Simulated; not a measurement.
# TiSi₂: density of states, PBE, PBEsol and RPBE

Zhiqinite (TiSi₂) in the orthorhombic space group Fddd; a = 4.773 Å, b = 8.236 Å and c = 8.523 Å. The same cell was run with PBE, PBEsol and RPBE. Each set counts from its own Fermi level. Curves are smoothed (Gaussian, σ = 0.1 eV).

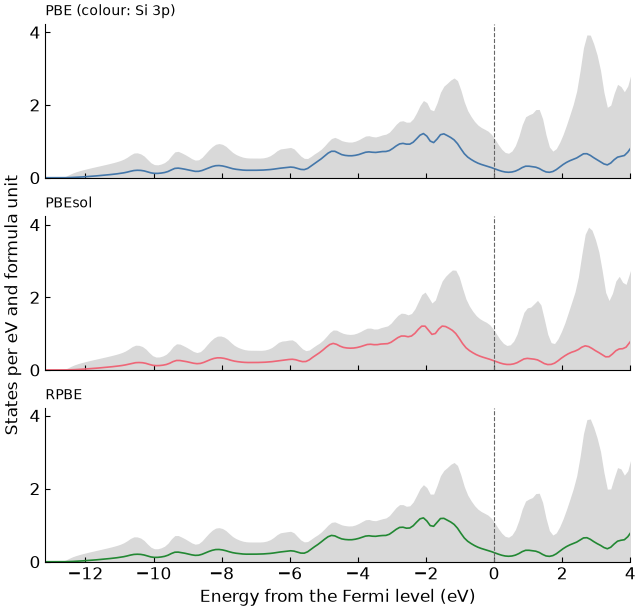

Means are taken over the group of filled bands that holds most of a shell.

| level | states at the Fermi level (per eV and formula unit) | mean energy of filled Si 3p (eV) |
| --- | --- | --- |
| PBE | 1.1 | −3.99 |
| PBEsol | 1.1 | −3.97 |
| RPBE | 1.1 | −4.01 |

The mean energies in the table differ by less than 0.1 eV.

Unless a measurement is named, the values are calculated.

What the underlying runs cost (SCF, bands and DOS, TiSi2, 6 atoms, k-mesh 10×10×10, cutoff 420 eV, dense mesh 16×16×16), all on 2 threads of Arm Neoverse V2, shared host:

| level | wall time |
| --- | --- |
| PBE | 46 s |
| PBEsol | 46 s |
| RPBE | 47 s |
